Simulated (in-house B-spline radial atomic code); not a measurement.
Method: scalar-relativistic (spin-free one-electron X2C) BP86, spin-polarised, spherical fractional occupations, Fermi nucleus, basis-set limit; computed with an in-house B-spline radial code. The occupation of the 6p shell is varied from Bi²⁺ ([Xe] 4f14 5d10 6s2 6p1 (high spin)) to Bi⁺ ([Xe] 4f14 5d10 6s2 6p2 (high spin)), with spherical fractional occupations. Wanted, and plotted below: the total energy less the straight line between the end points.

The curve is convex (below the straight line), with the largest deviation among the points computed, −0.95 eV, at 0.5. The end points differ by 16.0 eV, the energy to take the electron out. Convexity is the mark of the delocalisation error, which puts fractional charges too low; for p, d and f shells the spherical spreading of the fraction adds to it.

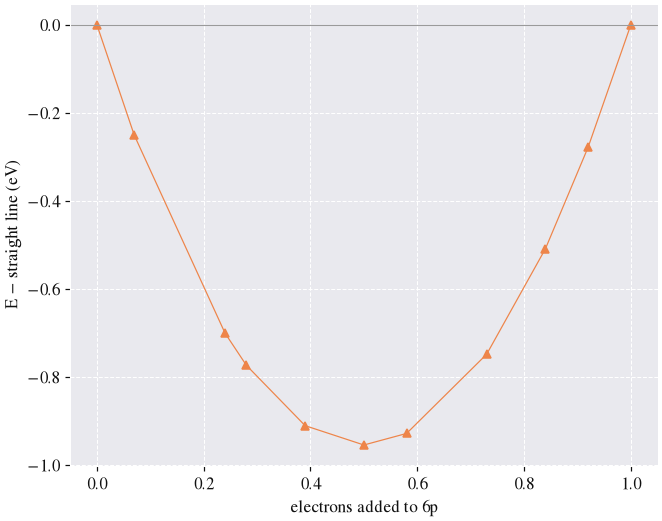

Run times: 11 timed runs behind this took 0.15 to 0.24 s of wall time each (median 0.16 s), on one thread (processor not recorded).
